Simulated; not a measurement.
# Reflectivity of Si

Si in the cubic space group Fd3̄m, with a = 5.427 Å. The program computed the response with LDA, for independent particles, on a mesh of 10 × 10 × 10 k-points, with Gaussian lines of 0.17 eV full width. The curve follows from the dielectric function.

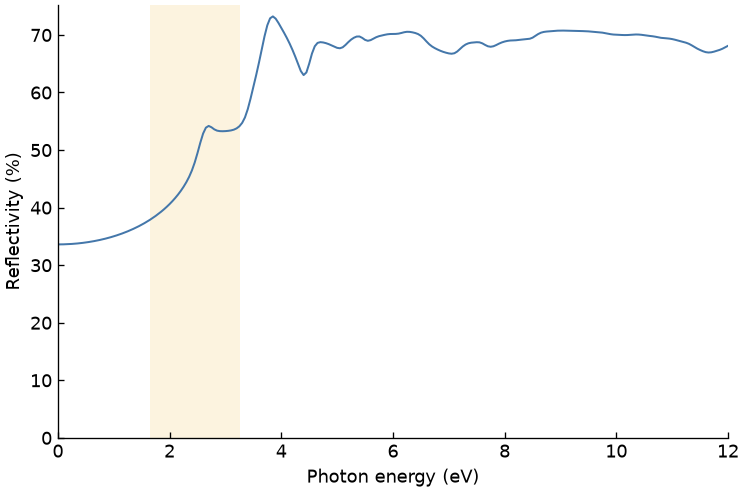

At normal incidence a surface in air reflects 40.6 % of light of 2.0 eV. Visible light is shaded.

Small bumps, above all near the onset, can be left over from the k-mesh. Local fields are left out. The smallest gap of all, 0.47 eV on the mesh, is indirect; the weak absorption that sets in there needs phonons and is missing here. LDA as a rule gives too small gaps, so direct absorption probably starts at a higher energy in the real crystal.

The crystal structure behind this run, an ordinary form of Si, was measured under non-ambient conditions.

The run (SCF and optical response, LDA, Si, 2 atoms, k-mesh 7×7×7, cutoff 420 eV, dense mesh 10×10×10) took 5.6 s on 4 threads of Arm Neoverse N1, shared host.
